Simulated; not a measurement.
## Charge state +1 of C_S in ZnS (F-43m)

Aim: the structure, spin and electronic states of C_S in ZnS (F-43m) with charge +1. The model is a cell of 54 host atoms with 1 S taken out and 1 C put in.

Program: an electronic-structure code. Level of theory: plane-wave PAW DFT, r2SCAN; relaxation and single points of a defect supercell at fixed charge in a uniform background. Results are calculated unless marked as measured.

**1. The structure**

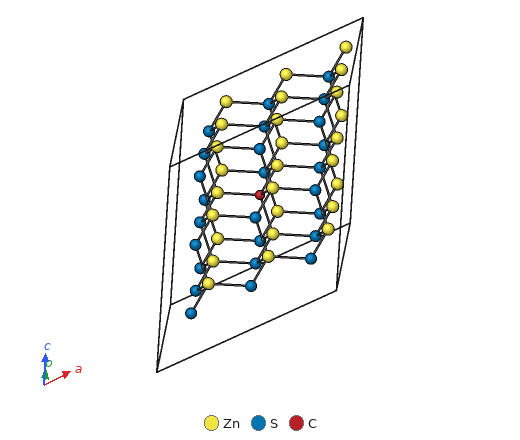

The starting structure, seen slightly off an axis (zinc yellow, sulfur blue, carbon red).

The cell holds 54 atoms: 27 Zn, 26 S and 1 C. Cell: a = 11.435 Å, b = 11.435 Å, c = 11.435 Å, α = 60.0°, β = 60.0°, γ = 60.0°. It derives from ZnS (space group F-43m). Nearest the centre at fractional (0.250, 0.583, 0.583): C10 at 0.00 Å, Zn35 at 2.33 Å, Zn17 at 2.33 Å, Zn29 at 2.33 Å, Zn33 at 2.33 Å, S16 at 3.81 Å, S12 at 3.81 Å, S52 at 3.81 Å. The cell carries charge +1.

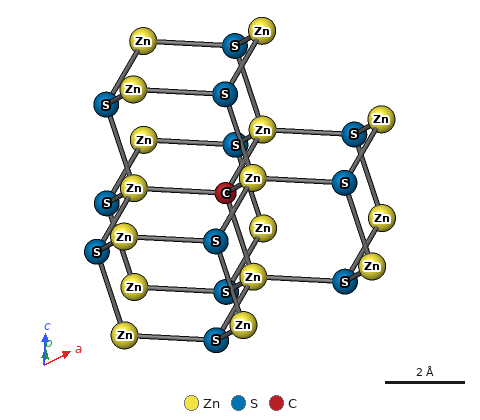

The atoms within 5 Å of the centre.

Known beforehand: the electronic dielectric constant, 6.09, and the static one, 9.21, computed on the host (DFPT, PBEsol, on the r2SCAN cell), and a cell off the functional's own equilibrium shifts the ionic part.

The cell's shortest repeat is 11.4 Å.

The total moment is held at 3 μB.

**2. Relaxation, r2SCAN**

Random displacements of about 0.05 Å break the site symmetry at the start, so that the relaxation can reach a distorted minimum if there is one. Forces are taken at one point at (¼, ¼, ¼). The cell holds 1 electron fewer than the neutral one, with a uniform background that keeps it neutral on the whole. The moment is locked at 3 μB to get this spin state; other moments, where tried, are runs of their own.

File qp1_M3.relax/input.yaml:

```yaml
crystal:
  lattice:
    - [0.0, 8.08548368, 8.08548368]
    - [8.08548368, 0.0, 8.08548368]
    - [8.08548368, 8.08548368, 0.0]
  atoms:
    - { symbol: Zn, position: [0.0, 0.0, 0.0] }
    - { symbol: S, position: [0.25, 0.25, 0.25] }
    - { symbol: Zn, position: [0.0, 0.0, 0.33333333] }
    - { symbol: S, position: [0.25, 0.25, 0.58333333] }
    - { symbol: Zn, position: [0.0, 0.0, 0.66666667] }
    - { symbol: S, position: [0.25, 0.25, 0.91666667] }
    - { symbol: Zn, position: [0.0, 0.33333333, 0.0] }
    - { symbol: S, position: [0.25, 0.58333333, 0.25] }
    - { symbol: Zn, position: [0.0, 0.33333333, 0.33333333] }
    - { symbol: C, position: [0.25, 0.58333333, 0.58333333] }
    - { symbol: Zn, position: [0.0, 0.33333333, 0.66666667] }
    - { symbol: S, position: [0.25, 0.58333333, 0.91666667] }
    - { symbol: Zn, position: [0.0, 0.66666667, 0.0] }
    - { symbol: S, position: [0.25, 0.91666667, 0.25] }
    - { symbol: Zn, position: [0.0, 0.66666667, 0.33333333] }
    - { symbol: S, position: [0.25, 0.91666667, 0.58333333] }
    - { symbol: Zn, position: [0.0, 0.66666667, 0.66666667] }
    - { symbol: S, position: [0.25, 0.91666667, 0.91666667] }
    - { symbol: Zn, position: [0.33333333, 0.0, 0.0] }
    - { symbol: S, position: [0.58333333, 0.25, 0.25] }
    - { symbol: Zn, position: [0.33333333, 0.0, 0.33333333] }
    - { symbol: S, position: [0.58333333, 0.25, 0.58333333] }
    - { symbol: Zn, position: [0.33333333, 0.0, 0.66666667] }
    - { symbol: S, position: [0.58333333, 0.25, 0.91666667] }
    - { symbol: Zn, position: [0.33333333, 0.33333333, 0.0] }
    - { symbol: S, position: [0.58333333, 0.58333333, 0.25] }
    - { symbol: Zn, position: [0.33333333, 0.33333333, 0.33333333] }
    - { symbol: S, position: [0.58333333, 0.58333333, 0.58333333] }
    - { symbol: Zn, position: [0.33333333, 0.33333333, 0.66666667] }
    - { symbol: S, position: [0.58333333, 0.58333333, 0.91666667] }
    - { symbol: Zn, position: [0.33333333, 0.66666667, 0.0] }
    - { symbol: S, position: [0.58333333, 0.91666667, 0.25] }
    - { symbol: Zn, position: [0.33333333, 0.66666667, 0.33333333] }
    - { symbol: S, position: [0.58333333, 0.91666667, 0.58333333] }
    - { symbol: Zn, position: [0.33333333, 0.66666667, 0.66666667] }
    - { symbol: S, position: [0.58333333, 0.91666667, 0.91666667] }
    - { symbol: Zn, position: [0.66666667, 0.0, 0.0] }
    - { symbol: S, position: [0.91666667, 0.25, 0.25] }
    - { symbol: Zn, position: [0.66666667, 0.0, 0.33333333] }
    - { symbol: S, position: [0.91666667, 0.25, 0.58333333] }
    - { symbol: Zn, position: [0.66666667, 0.0, 0.66666667] }
    - { symbol: S, position: [0.91666667, 0.25, 0.91666667] }
    - { symbol: Zn, position: [0.66666667, 0.33333333, 0.0] }
    - { symbol: S, position: [0.91666667, 0.58333333, 0.25] }
    - { symbol: Zn, position: [0.66666667, 0.33333333, 0.33333333] }
    - { symbol: S, position: [0.91666667, 0.58333333, 0.58333333] }
    - { symbol: Zn, position: [0.66666667, 0.33333333, 0.66666667] }
    - { symbol: S, position: [0.91666667, 0.58333333, 0.91666667] }
    - { symbol: Zn, position: [0.66666667, 0.66666667, 0.0] }
    - { symbol: S, position: [0.91666667, 0.91666667, 0.25] }
    - { symbol: Zn, position: [0.66666667, 0.66666667, 0.33333333] }
    - { symbol: S, position: [0.91666667, 0.91666667, 0.58333333] }
    - { symbol: Zn, position: [0.66666667, 0.66666667, 0.66666667] }
    - { symbol: S, position: [0.91666667, 0.91666667, 0.91666667] }
  host:
    repeats: [3, 3, 3]
    atoms:
      - { symbol: Zn, position: [0.0, 0.0, 0.0] }
      - { symbol: S, position: [0.75, 0.75, 0.75] }
total_charge: 1
basis:
  ecutwfc: 500
  xc_grid: 2
hamiltonian:
  xc: r2scan
  pseudopotentials: { kind: paw, paw: { folder: soft_1 } }
kpoints:
  mp_grid: { grid: [1, 1, 1], shift: [0.25, 0.25, 0.25] }
magnetization:
  spin_polarized: true
  initial_magnetization: 3
  spin_locking: { lock_magnetization: hard }
scf:
  occupations: { method: fixed }
  max_iter: 60
output:
  forces: true
  charged_corrections:
    epsilon: 6.09
    static_epsilon: 9.21
    defect_position: [0.25, 0.583333, 0.583333]
relax:
  f_tol: 0.02
  max_steps: 80
  random_displacement: { amplitude: 0.05, seed: 2853 }
checkpoint:
  write: "../qp1_M3.relax.run"
  compress: false
  write_wavefunctions: true
  write_every: 100000
```

Run with:

```console
$ dft run input.yaml --threads 4 --pin off --max-ram 15073MiB --backend cpu --events-out ev --progress --plain --runs-dir out
```

Numbers of over 12 decimals in the logs are rounded to 6 here.

The log of the run:

```text
[... repeated set-up lines and file paths are left out, and long positions are rounded to six places ...]
Warning: This run holds its total moment fixed (magnetization.spin_locking.lock_magnetization: hard) and mixes its density by anderson or broyden (scf.mixing.algorithm, typed or taken by auto). [...]
Engine: dft, aarch64-unknown-linux-gnu
Pseudopotentials: kind: paw
Pseudopotential: Zn, paw, valence charge 12, recommended cutoff 500 eV (meta_gga), soft_1/Zn.paw
Pseudopotential: S, paw, valence charge 6, recommended cutoff 500 eV (meta_gga), soft_1/S.paw
Pseudopotential: C, paw, valence charge 4, recommended cutoff 500 eV (meta_gga), soft_1/C.paw
Functional definition: r2SCAN
  parameter k0 = 0.174
  parameter k1 = 0.065
  parameter a1 = 4.9479
  exchange = r2scan_x(k0 = k0, k1 = k1, a1 = a1)
  correlation = r2scan_c
Crystal: 54 atoms, lattice volume = 1057.178 Å³
Basis set: ecut = 500 eV, 26813 PW (Γ), exchange–correlation on 180×180×180 points (8 copies of the dense FFT grid, shifted against one another)
Bands: 297, of which v1, the nominal top of the filled ones, is band 242 counted from 1 (241 counted from 0)
Symmetry: 1 space group operations
k-points: 1
Non-local potential: Zn, projectors of the file, l = 0: 2, l = 1: 2, l = 2: 3, l = 3: 1
Non-local potential: S, projectors of the file, l = 0: 2, l = 1: 2, l = 2: 1
Non-local potential: C, projectors of the file, l = 0: 2, l = 1: 2, l = 2: 1
PAW form: soft (Blöchl's): semilocal exchange-correlation on the pseudo side does not see the compensation charge
PAW frozen core: Zn, regenerated for the run's functional (the file was generated under x = pbe(κ = 0.804, μ = 0.219515), c = pbe(β = 0.066725))
PAW frozen core: S, regenerated for the run's functional (the file was generated under x = pbe(κ = 0.804, μ = 0.219515), c = pbe(β = 0.066725))
PAW frozen core: C, regenerated for the run's functional (the file was generated under x = pbe(κ = 0.804, μ = 0.219515), c = pbe(β = 0.066725))
PAW one-centre angular grid: Zn, 590 points (default); XC on 160 Gauss nodes
PAW one-centre angular grid: S, 302 points (default); XC on 160 Gauss nodes
PAW one-centre angular grid: C, 302 points (default); XC on 219 of its mesh's 2255 points in the sphere
Initial density: superposition of atomic densities (chi_scale 0.1, normalization cell, long waves kept (reshape's long-wave potential 0.04 eV rms))
Starting moments: Σ|m| = 3 μB on 54 of 54 sites
Initial wavefunctions: pseudopotential atomic-orbital guess
Functional: x = r2scan, c = r2scan; τ floored in thin density (d = 2e-4 eV/Å³)
SCF iter   1: F=—  HF=-113646.977696 eV  |F-HF|=—  |Δ(HF+E_count)|=         —  Δρ=3.30e-2 (↑2.94e-2 ↓3.30e-2)  dr2=2.15e1  dr2_τ=1.64e-1  dr2_m=6.15e-1  M=3.000 μB ∫|m|=3.074 μB  β_m=1.20  ethr=3.10e-3  ⟨swp⟩=5.0  Hψ=2182  notcnv=0  defer=92
preconditioner: auto → Resta (q_TF=auto, 2.394 Å⁻¹)  ε∞=5.5  [insulator: Δε(μ)=0.104 eV  Ē_g=11.855 eV  n_scr=258 (ndim 8)  ℏωp=25.1 eV  f_vac=0.000  ε∞_Penn≈5.5]
spin=Collinear: Resta preconditioning applied to the charge; magnetization (m = ρ↑ − ρ↓) channel mixes plain (no charge-response kernel on spin).
SCF iter   2: F=—  HF=-113645.233797 eV  |F-HF|=—  |Δ(HF+E_count)|=    1.74e0  Δρ=1.74e-2 (↑1.74e-2 ↓1.72e-2)  dr2=7.92e0  dr2_τ=3.91e-2  dr2_m=9.95e-2  M=3.000 μB ∫|m|=3.347 μB  β_m=1.20  ethr=3.10e-3  ⟨swp⟩=2.5  Hψ=1043  notcnv=0  defer=104  κ⁻¹=1.0e0(r=1)
SCF iter   3: F=—  HF=-113645.040307 eV  |F-HF|=—  |Δ(HF+E_count)|=   1.93e-1  Δρ=8.86e-3 (↑8.50e-3 ↓8.86e-3)  dr2=2.64e0  dr2_τ=9.25e-3  dr2_m=1.28e-2  M=3.000 μB ∫|m|=3.222 μB  β_m=1.20  ethr=1.64e-3  ⟨swp⟩=2.5  Hψ=1007  notcnv=0  defer=105  κ⁻¹=1.6e-1(r=2)
SCF iter   4: F=—  HF=-113645.063453 eV  |F-HF|=—  |Δ(HF+E_count)|=   2.31e-2  Δρ=3.77e-3 (↑3.55e-3 ↓3.77e-3)  dr2=5.34e-1  dr2_τ=2.15e-3  dr2_m=4.94e-3  M=3.000 μB ∫|m|=3.160 μB  β_m=1.20  ethr=5.46e-4  ⟨swp⟩=3.0  Hψ=1034  notcnv=0  defer=107  κ⁻¹=2.7e-2(r=3)
SCF iter   5: F=—  HF=-113645.158221 eV  |F-HF|=—  |Δ(HF+E_count)|=   9.48e-2  Δρ=2.28e-3 (↑2.28e-3 ↓1.92e-3)  dr2=1.40e-1  dr2_τ=5.34e-4  dr2_m=3.59e-3  M=3.000 μB ∫|m|=3.188 μB  β_m=1.20  ethr=1.11e-4  ⟨swp⟩=2.5  Hψ=1008  notcnv=0  defer=106  κ⁻¹=9.0e-3(r=4)
SCF iter   6: F=—  HF=-113645.208628 eV  |F-HF|=—  |Δ(HF+E_count)|=   5.04e-2  Δρ=1.22e-3 (↑1.03e-3 ↓1.22e-3)  dr2=3.27e-2  dr2_τ=1.31e-4  dr2_m=3.50e-4  M=3.000 μB ∫|m|=3.184 μB  β_m=1.20  ethr=2.90e-5  ⟨swp⟩=2.5  Hψ=927  notcnv=0  defer=107  κ⁻¹=1.5e-3(r=5)
SCF iter   7: F=—  HF=-113645.210944 eV  |F-HF|=—  |Δ(HF+E_count)|=   2.32e-3  Δρ=6.46e-4 (↑4.68e-4 ↓6.46e-4)  dr2=8.45e-3  dr2_τ=9.23e-5  dr2_m=5.05e-4  M=3.000 μB ∫|m|=3.172 μB  β_m=1.20  ethr=6.78e-6  ⟨swp⟩=2.5  Hψ=928  notcnv=0  defer=107  κ⁻¹=3.0e-4(r=6)
SCF iter   8: F=—  HF=-113645.212468 eV  |F-HF|=—  |Δ(HF+E_count)|=   1.52e-3  Δρ=2.12e-4 (↑2.12e-4 ↓1.89e-4)  dr2=7.30e-4  dr2_τ=1.16e-5  dr2_m=3.10e-5  M=3.000 μB ∫|m|=3.170 μB  β_m=1.20  ethr=1.75e-6  ⟨swp⟩=2.0  Hψ=976  notcnv=0  defer=107  κ⁻¹=5.6e-5(r=7)
SCF iter   9: F=—  HF=-113645.213676 eV  |F-HF|=—  |Δ(HF+E_count)|=   1.21e-3  Δρ=1.53e-4 (↑1.42e-4 ↓1.53e-4)  dr2=4.73e-4  dr2_τ=3.30e-6  dr2_m=5.37e-6  M=3.000 μB ∫|m|=3.173 μB  β_m=1.20  ethr=1.51e-7  ⟨swp⟩=2.5  Hψ=925  notcnv=0  defer=107  κ⁻¹=5.5e-6(r=8)
SCF iter  10: F=—  HF=-113645.214510 eV  |F-HF|=—  |Δ(HF+E_count)|=   8.35e-4  Δρ=8.71e-5 (↑7.28e-5 ↓8.71e-5)  dr2=1.84e-4  dr2_τ=9.35e-7  dr2_m=4.81e-6  M=3.000 μB ∫|m|=3.172 μB  β_m=1.20  ethr=9.79e-8  ⟨swp⟩=2.0  Hψ=824  notcnv=0  defer=107  κ⁻¹=6.2e-6(r=8)
SCF iter  11: F=—  HF=-113645.214571 eV  |F-HF|=—  |Δ(HF+E_count)|=   6.08e-5  Δρ=2.95e-5 (↑2.95e-5 ↓2.39e-5)  dr2=3.29e-5  dr2_τ=1.05e-7  dr2_m=4.49e-7  M=3.000 μB ∫|m|=3.172 μB  β_m=1.20  ethr=3.81e-8  ⟨swp⟩=2.0  Hψ=935  notcnv=0  defer=107  κ⁻¹=5.9e-6(r=8)
SCF iter  12: F=-113645.214559 eV  HF=-113645.214553 eV  |F-HF|=6.20e-6  |Δ(HF+E_count)|=   1.82e-5  Δρ=1.46e-5 (↑1.46e-5 ↓1.42e-5)  dr2=4.37e-6  dr2_τ=3.15e-8  dr2_m=1.21e-7  M=3.000 μB ∫|m|=3.173 μB  ethr=2.07e-9  ⟨swp⟩=4.0  Hψ=2009  notcnv=0
SCF 1 converged in 12 iterations: F = -113645.214559 eV  dr2 = 4.37e-6
  greatest PAW one-centre occupation: 0.985 electrons in one spin orbital (limit 2), on the Zn atom at site 28 (counted from 0), in its partial waves of l = 2
relax step   1: F+E_penalty+E_count = -113645.21455918 eV  Δ(F+E_penalty+E_count) = +0.000e0 eV  max|allowed force component| = 7.056e-1 eV/Å  Δτ_max = 0.0000 Å  (12 SCF iters, dr2 threshold 1.00e-5 eV, accepted)
[... the SCF cycles and remarks between the steps are left out from here to the last step ...]
[...]
SCF iter   4: F=—  HF=-113645.783554 eV  |F-HF|=—  |Δ(HF+E_count)|=   2.75e-5  Δρ=5.99e-5 (↑5.72e-5 ↓5.99e-5)  dr2=8.51e-5  dr2_τ=2.76e-7  dr2_m=5.36e-7  M=3.000 μB ∫|m|=3.191 μB  β_m=1.20  ethr=7.10e-8  ⟨swp⟩=2.0  Hψ=901  notcnv=0  defer=104  κ⁻¹=6.3e-3(r=3)
SCF iter   5: F=—  HF=-113645.784197 eV  |F-HF|=—  |Δ(HF+E_count)|=   6.43e-4  Δρ=2.86e-5 (↑2.74e-5 ↓2.86e-5)  dr2=1.49e-5  dr2_τ=1.43e-7  dr2_m=7.47e-7  M=3.000 μB ∫|m|=3.191 μB  β_m=1.20  ethr=1.76e-8  ⟨swp⟩=2.0  Hψ=922  notcnv=0  defer=103  κ⁻¹=4.7e-3(r=4)
SCF iter   6: F=—  HF=-113645.784203 eV  |F-HF|=—  |Δ(HF+E_count)|=   6.19e-6  Δρ=9.97e-6 (↑8.73e-6 ↓9.97e-6)  dr2=5.24e-6  dr2_τ=2.21e-8  dr2_m=4.58e-8  M=3.000 μB ∫|m|=3.191 μB  β_m=1.20  ethr=3.09e-9  ⟨swp⟩=2.0  Hψ=920  notcnv=0  defer=103  κ⁻¹=4.5e-4(r=5)
SCF iter   7: F=—  HF=-113645.784204 eV  |F-HF|=—  |Δ(HF+E_count)|=   7.89e-7  Δρ=5.77e-6 (↑5.77e-6 ↓5.72e-6)  dr2=2.14e-6  dr2_τ=4.67e-9  dr2_m=5.32e-9  M=3.000 μB ∫|m|=3.191 μB  β_m=1.20  ethr=1.09e-9  ⟨swp⟩=2.0  Hψ=909  notcnv=0  defer=103  κ⁻¹=1.0e-4(r=6)
SCF iter   8: F=—  HF=-113645.784205 eV  |F-HF|=—  |Δ(HF+E_count)|=   6.30e-7  Δρ=2.05e-6 (↑2.01e-6 ↓2.05e-6)  dr2=2.30e-7  dr2_τ=6.61e-10  dr2_m=4.52e-9  M=3.000 μB ∫|m|=3.191 μB  β_m=1.20  ethr=4.44e-10  ⟨swp⟩=2.0  Hψ=934  notcnv=0  defer=104  κ⁻¹=1.1e-5(r=7)
SCF iter   9: F=-113645.784205 eV  HF=-113645.784205 eV  |F-HF|=3.53e-8  |Δ(HF+E_count)|=   3.62e-9  Δρ=1.09e-6 (↑1.09e-6 ↓1.03e-6)  dr2=5.70e-8  dr2_τ=1.76e-10  dr2_m=2.55e-10  M=3.000 μB ∫|m|=3.191 μB  ethr=2.07e-11  ⟨swp⟩=4.0  Hψ=2013  notcnv=0
SCF 6 converged in 9 iterations: F = -113645.784205 eV  dr2 = 5.70e-8
relax step   6: F+E_penalty+E_count = -113645.78420464 eV  Δ(F+E_penalty+E_count) = -9.724e-4 eV  max|allowed force component| = 7.589e-3 eV/Å  Δτ_max = 0.0188 Å  (9 SCF iters, accepted)
NSCF: frozen V_eff on 1 k-points
the band table was solved once a step of the walk had ended and its energy, with any forces and stress, was formed, with the checks that follow a solve (2689 applications of the Hamiltonian). They found nothing against the state; [...]
iter 1 solved again at ethr=1.18e-11 eV; its pass at ethr=3.10e-3 eV (dr2=5.72e-8 eV) is discarded
SCF iter   1: F=—  HF=-113645.784205 eV  |F-HF|=—  |Δ(HF+E_count)|=         —  Δρ=1.10e-6 (↑1.10e-6 ↓1.03e-6)  dr2=5.71e-8  dr2_τ=1.76e-10  dr2_m=2.57e-10  M=3.000 μB ∫|m|=3.191 μB  β_m=1.20  ethr=1.18e-11  ⟨swp⟩=1.0  Hψ=1652  notcnv=0
SCF iter   2: F=-113645.784205 eV  HF=-113645.784205 eV  |F-HF|=2.09e-8  |Δ(HF+E_count)|=   2.40e-8  Δρ=7.86e-7 (↑7.86e-7 ↓7.84e-7)  dr2=3.31e-8  dr2_τ=8.98e-11  dr2_m=8.83e-12  M=3.000 μB ∫|m|=3.191 μB  ethr=1.18e-11  ⟨swp⟩=3.0  Hψ=1516  notcnv=0
SCF 7 converged in 2 iterations: F = -113645.784205 eV  dr2 = 3.31e-8
NSCF: frozen V_eff on 1 k-points
the band table was solved once a step of the walk had ended and its energy, with any forces and stress, was formed, with the checks that follow a solve (1824 applications of the Hamiltonian). They found nothing against the state; [...]
SCF converged after 2 iterations
Stability not checked: this state was not tested for a lower state beside it, because the mixer in use, unlike msr1, does not test its closes by its own steps (another_mixer; see scf.mixing.algorithm and scf.lower_state_search)
Magnetization: 3.0000 μB (243.0000 up, 240.0000 down)
Absolute magnetization: 3.1999 μB (∫|ρ↑−ρ↓|, with the PAW one-centre terms)
Spin contamination: 0.0245 ħ² per cell (⟨S²⟩ above its minimum at these occupations)
Per-site moments (μB) at R_I (Å): [(0.000139742, 0.958314), (0.00556817, 0.958658), (0.00135784, 0.956486), [... 51 left out ...]
Free energy (F): -113645.784205 eV
Harris-Foulkes:  -113645.784205 eV  (|F-HF|=2.09e-8)
Internal energy: -113645.784205 eV  (E = F + TS)
E sigma→0 (E₀):  -113645.784205 eV
Fermi energy:    5.441730 (↑ 5.441730, ↓ 5.368704) eV
--- Per-component energies (eV) ---
  E_band       = -86.643779
  E_kinetic    = 6757.929682
  E_local      = -61313.353556  (includes V_loc(G=0)·N_el)
  E_nonlocal   = 23225.410904
  E_hartree    = 23425.784234
  E_xc         = -4103.348492
  E_vxc        = -3745.259861  (∫ρ·V_xc dr)
  E_paw        = -67881.259989  (= ΣΔE_a)
  E_vpaw       = -12045.076668  (= ΣTr[D̂ρ^β])
  E_aug_tail   = 0.001860  (compensation charges beyond the density's cutoff)
  E_vtau       = 182.135688  (kinetic-family band-sum trace: ∫τ·v_τ [+ j·A + Jᵃ·Aᵃ] dr)
  E_ewald      = -33749.139484
  E_core_change = -7.809364  (= ΣΔE_core)
  E_smearing   = -0.000000  (= −TS)
  E_closure    = 0.000000  (closes the sum)
  E_deformation_potential = 11.812293  (in the stress; not in F)
  Σ components = -113645.784205   (vs F -113645.784205, Δ=0.00e0)
--- Forces (eV/Å), atoms counted from 1 ---
  atom   1  Zn     0.00095867     0.00074024     0.00142169
  atom   2  S      0.00018347    -0.00102920    -0.00175106
  [... 7 atoms left out ...]
  atom  10  C      0.00099618     0.00099470     0.00066780
  [... 1 atom left out ...]
  atom  12  S     -0.00263878    -0.00215190     0.00008613
  [... 3 atoms left out ...]
  atom  16  S     -0.00319611     0.00094223    -0.00184712
  atom  17  Zn    -0.00164446     0.00557437     0.00256692
  [... 10 atoms left out ...]
  atom  28  S      0.00155252    -0.00144690    -0.00271575
  atom  29  Zn     0.00472506    -0.00193827     0.00342797
  [... 3 atoms left out ...]
  atom  33  Zn     0.00182413     0.00362646     0.00042925
  [... 1 atom left out ...]
  atom  35  Zn     0.00645197     0.00579967     0.00761883
  [... 12 atoms left out ...]
  atom  48  S      0.00027575     0.00038994    -0.00197513
  [... 3 atoms left out ...]
  atom  52  S      0.00215571    -0.00231083     0.00099756
  [... 2 atoms left out ...]
  max |Σ_I F_I| component: 1.69e-3 eV/Å
--- Charged-cell corrections in eV (Makov–Payne, q = +1.000 e, ε = 9.210) ---
  F (periodic)     = -113645.784205  (uncorrected; the corrections below are reported, never added to it)
  E_corr1          = +0.221642  (monopole, q²α_M/2εL)
  F Makov-Payne    = -113645.562562  (F + E_corr1; no measured alignment; for a localised charge, not one spread in a band: unchecked)
  no potential alignment in this run, which stands beside a crystal: run the host's input off dft write-host-input, and read the two finished runs by dft place-levels (neither reads a slab, a wire or a sheet, whose cell leaves a vacuum)
--- Band table (eV) ---
  k-point 0 ↑: bands = ["-8.1311", "-7.7550", "-7.5821", "-7.5821", [... 289 left out ...] "12.6121", "12.8461", "12.8577", "12.8580"]
  k-point 0 ↓: bands = ["-8.0875", "-7.7124", "-7.5272", "-7.5272", [... 289 left out ...] "12.6639", "12.8755", "12.8758", "12.9009"]
--- Relaxed structure (6 steps of the walk, 6 accepted, 0 SCFs on fresh bases) ---
  F+E_penalty+E_count = -113645.78420464 eV   max|allowed force component| = 7.589e-3 eV/Å
  atoms:
    - { symbol: Zn, position: [-0.001856, 0.000794, 0.000275] }
    - { symbol: S, position: [0.249582, 0.250676, 0.250224] }
    [... 7 atoms left out ...]
    - { symbol: C, position: [0.247689, 0.581880, 0.581406] }
    [... 1 atom left out ...]
    - { symbol: S, position: [0.249292, 0.583484, 0.914293] }
    [... 3 atoms left out ...]
    - { symbol: S, position: [0.249356, 0.914730, 0.582968] }
    - { symbol: Zn, position: [0.010700, 0.663198, 0.662629] }
    [... 10 atoms left out ...]
    - { symbol: S, position: [0.580561, 0.583501, 0.582971] }
    - { symbol: Zn, position: [0.329030, 0.344880, 0.662664] }
    [... 3 atoms left out ...]
    - { symbol: Zn, position: [0.328915, 0.663151, 0.344488] }
    [... 1 atom left out ...]
    - { symbol: Zn, position: [0.331088, 0.665245, 0.664841] }
    [... 12 atoms left out ...]
    - { symbol: S, position: [0.919306, 0.583908, 0.913884] }
    [... 3 atoms left out ...]
    - { symbol: S, position: [0.919305, 0.914390, 0.583409] }
    [... 2 atoms left out ...]
```

Run time: 7 min. Hardware: 4 threads of Arm Neoverse V1, shared host; peak memory 4.9 GiB; 28 min of CPU time.

(Part 1 of 2 ends here.)

[Logs are printed without paths, hosts, clocks, repeated set-up lines and the standing remarks that a program may print on its own settings, such as how far it seeks lower states.]

[Hosts, paths, dates, database ids (printed as entryN), source tags and the programs' standing remarks are cut or masked in the printed files.]

[A defect's name tells the site on which it was built; relaxed atoms can leave that site.]

[For some hosts the program warned that the k-mesh of the response run may be too coarse for force constants and the static dielectric constant; such warnings are not shown here.]
